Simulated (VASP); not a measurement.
# Band structure of CdF₂

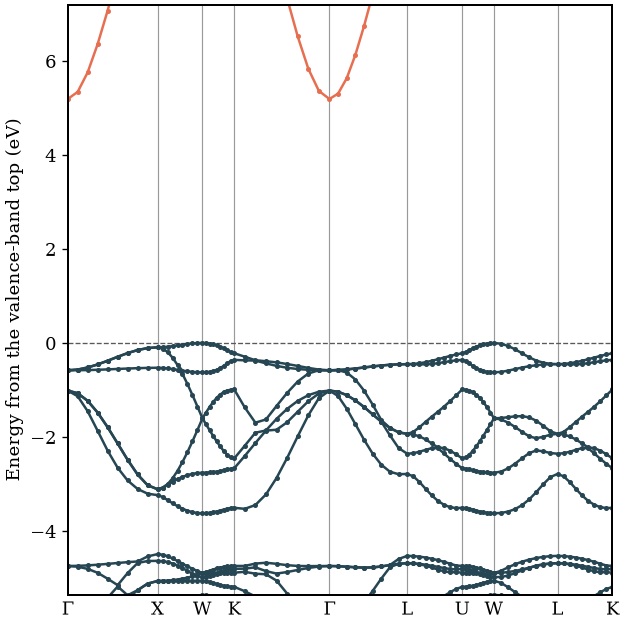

CdF₂ (space group Fm3̄m, No. 225), with a = 5.388 Å. The plot shows bands computed with HSE06 in VASP (a plane-wave cutoff of 460 eV and 5 × 5 × 5 k-points). Dots are the computed points. Zero is the top of the valence band.

Along this path the valence-band top lies at W and the conduction-band bottom at Γ. The gap between them is 5.19 eV and indirect; the smallest vertical gap is 5.77 eV, at Γ. The uppermost set of filled bands, six in number, spans 3.6 eV on these lines. Spin–orbit coupling isn't included.

| point | highest filled (eV) | lowest empty (eV) | difference (eV) |
| --- | --- | --- | --- |
| Γ | −0.58 | 5.19 | 5.77 |
| X | −0.09 | 10.47 | 10.56 |
| W | 0.00 | 10.55 | 10.55 |
| K | −0.22 | 10.42 | 10.64 |
| L | −0.45 | 9.54 | 9.99 |
| U | −0.22 | 10.42 | 10.64 |

Some of these levels lie outside the frame of the plot.

Measured cost: 6.8 min on 4 MPI ranks of Intel Xeon 6975P-C (Granite Rapids), shared host (VASP, SCF and bands, HSE06, CdF2, 3 atoms, k-mesh 5×5×5, cutoff 460 eV).
